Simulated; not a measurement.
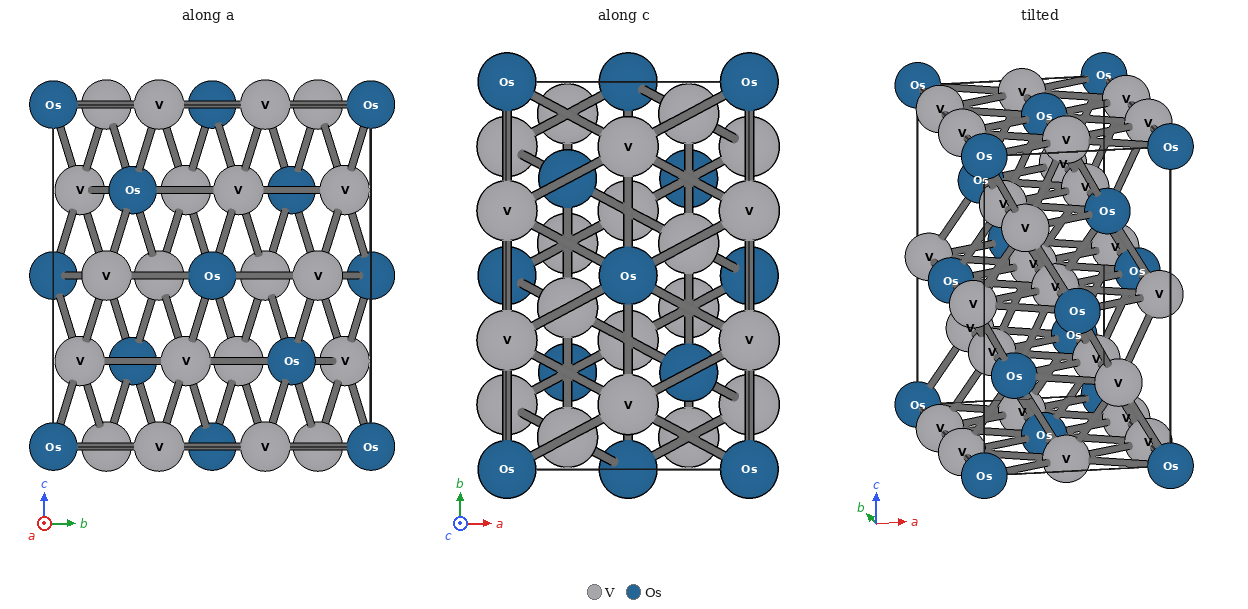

Ball-and-stick representation of a periodic structure, projected along the a axis, along the c axis and slightly off an axis. The frame is the conventional unit cell; atoms at its boundary are shown with their periodic copies. Cell: a = 4.866 Å, b = 7.784 Å, c = 8.383 Å, α = 90.00°, β = 90.00°, γ = 90.00°.

Describe the crystal.

The solid is V₂Os. It is face-centred orthorhombic, space group Fddd (No. 70). The cell comprises 8 formula units: 16 V, 8 Os. The coordination, counted out to bonding distance, is V 10 and Os 10. Not all metal-metal contacts are counted.

Starting structure: a structure as deposited in the Crystallography Open Database, with elements exchanged, so it need not be a known form of the compound. Earlier steps of the study, as a rule a relaxation of our own, may have changed the cell and positions, so they can lie some per cent off the listed ones. It was set up as input for a calculation with the program.

Cost: the r2SCAN cell relaxation behind this (6 atoms in its input) was stopped at its time limit after 23 min of wall time on one thread of Arm Neoverse V1, with a peak memory of 1.6 GiB. The host was shared, and the program was a development build.
